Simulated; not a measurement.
**Single-point calculation of Ga4S6 (charge −1)**

- system: Ga4S6, charge −1, multiplicity 2
- method: UKS PBE-D4/def2-SVP

The geometry comes from this level: PBE-D4/def2-SVP. Figures and captions count atoms from 1; the log counts them from 0 in places.

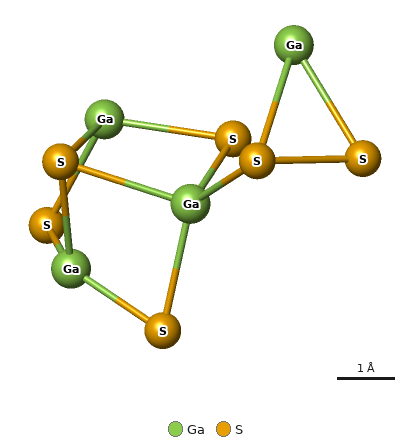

Figure 1. The structure as given in the input (ball-and-stick view, seen at a tilt). Sticks mark near contacts.

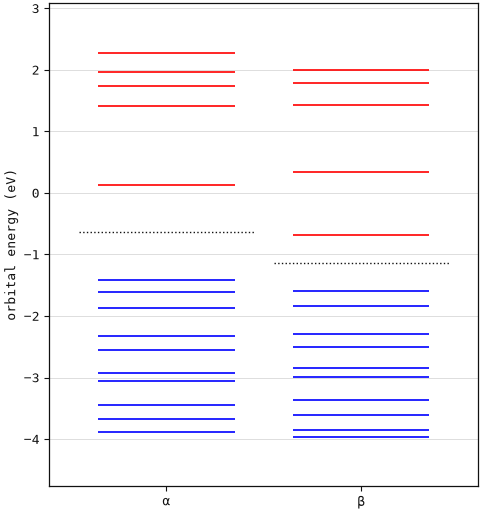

Figure 2. Orbital energies near the frontier for α and β spins; the dotted line parts filled from empty levels, and levels within 0.02 eV of each other stand side by side. α: highest filled −1.41 eV, lowest empty 0.13 eV, 1.54 eV apart; β: highest filled −1.59 eV, lowest empty −0.68 eV, 0.91 eV apart.

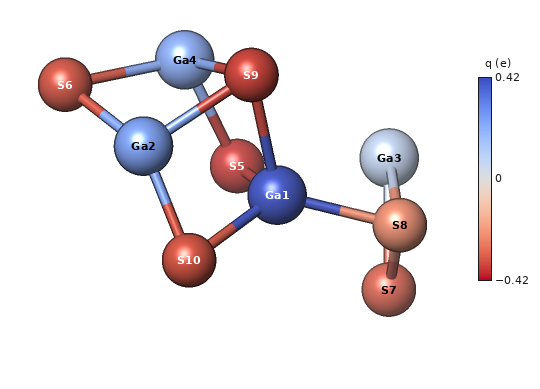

Figure 3. Mulliken charges, as the colour of each atom (ball-and-stick view, seen at a tilt; atoms are numbered from 1 in the order of the input; Mulliken charges depend strongly on the basis). By element: Ga +0.08 to +0.40 and S −0.37 to −0.23 e.

These pictures come from the run below.

Input
```yaml
crystal:
  periodic: [false, false, false]
  atoms:
    - {symbol: Ga, position_ang: [0.825780, 0.058566, -0.038258]}
    - {symbol: Ga, position_ang: [-0.152617, -2.374994, 0.985900]}
    - {symbol: Ga, position_ang: [-0.250792, 3.152025, -0.863328]}
    - {symbol: Ga, position_ang: [-2.184773, -0.355268, 0.843634]}
    - {symbol: S, position_ang: [-1.178798, 0.535200, -1.099129]}
    - {symbol: S, position_ang: [-2.308441, -2.778177, 0.808042]}
    - {symbol: S, position_ang: [1.634733, 2.342579, -2.237121]}
    - {symbol: S, position_ang: [2.127563, 1.927948, -0.200696]}
    - {symbol: S, position_ang: [-0.096034, -0.366062, 2.176488]}
    - {symbol: S, position_ang: [1.583400, -2.141826, -0.375522]}
basis:
  gaussian: {orbitals: def2-SVP, initial_orbitals: start.molden}
total_charge: -1
magnetization: {spin_polarized: true, initial_magnetization: 1}
hamiltonian: {xc: pbe, dispersion: d4}
scf: {omitted_lower_state_checks: [starts]}
output: {forces: true, orbitals: {seedname: orbitals}}
```

Run as:
```bash
dft run in.yaml --threads 4 --pin off --events-out ev --progress --plain --max-ram 6963MiB
```

The program's output
```
Functional definition: PBE
  name "PBE"
  cite "Perdew, Burke & Ernzerhof, Phys. Rev. Lett. 77, 3865 (1996) doi:10.1103/PhysRevLett.77.3865"
  parent pbe
  parameter kappa = 0.804
  parameter beta = 0.06672455060314922
  exchange = pbe_x(kappa = kappa, mu = beta*pi^2/3)
  correlation = pbe_c(beta = beta)
these checks for a lower state are left out or cut short: starts
2650 factors; their error is unknown
mean field evaluation 1: about -274430.3902 eV, gradient 9.0e0 eV
mean field evaluation 2: about -274430.7190 eV, gradient 3.8e-1 eV
mean field evaluation 4: about -274430.5371 eV, gradient 4.7e-2 eV
mean field -274430.53711816 eV, -10085.1362233932 hartree, gradient 3.0e-5 eV, S^2 0.752397; 0 other end points of the search recorded, 0 dependent functions left out
the calculation of the forces begins
reference -274430.53716683 eV, -10085.1362251817 hartree; 111, 110 occupied and 125, 126 virtual orbitals, 2650 factors
Total energy: -274431.60278362 eV, -10085.1753858766 hartree
Atom 0 at     0.825780     0.058566    -0.038258 Å, force     0.023455    -0.010189    -0.000991 eV/Å
Atom 1 at    -0.152617    -2.374994     0.985900 Å, force     0.000337    -0.009292     0.011121 eV/Å
Atom 2 at    -0.250792     3.152025    -0.863328 Å, force     0.002835    -0.000401    -0.001233 eV/Å
Atom 3 at    -2.184773    -0.355268     0.843634 Å, force    -0.022095     0.004923     0.012543 eV/Å
Atom 4 at    -1.178798     0.535200    -1.099129 Å, force     0.009054    -0.003417     0.010066 eV/Å
Atom 5 at    -2.308441    -2.778177     0.808042 Å, force     0.011950     0.004566    -0.002503 eV/Å
Atom 6 at     1.634733     2.342579    -2.237121 Å, force     0.002462     0.010673    -0.005728 eV/Å
Atom 7 at     2.127563     1.927948    -0.200696 Å, force    -0.009452    -0.001914     0.000391 eV/Å
Atom 8 at    -0.096034    -0.366062     2.176488 Å, force    -0.011593     0.000910    -0.019960 eV/Å
Atom 9 at     1.583400    -2.141826    -0.375522 Å, force    -0.006952     0.004142    -0.003705 eV/Å
Dipole moment:    -0.209045    -0.243417     0.468083 e Å
Checks for a lower state left out: starts
```

Key numbers

```csv
quantity,value
outcome,converged
total energy,−274431.6028 eV
mean-field energy,−274430.5372 eV
dispersion energy,−1.0656 eV
⟨S²⟩,0.752
SCF solution under orbital rotations,stable
HOMO (either spin),−1.41 eV
LUMO (either spin),−0.68 eV
largest force (length of the vector),0.026 eV/Å
hardware,"4 threads of Intel Xeon @ 2.90GHz, 54 GiB of memory available, shared host"
wall time,9.5 s (CPU time 34 s)
peak memory,0.7 GiB
```
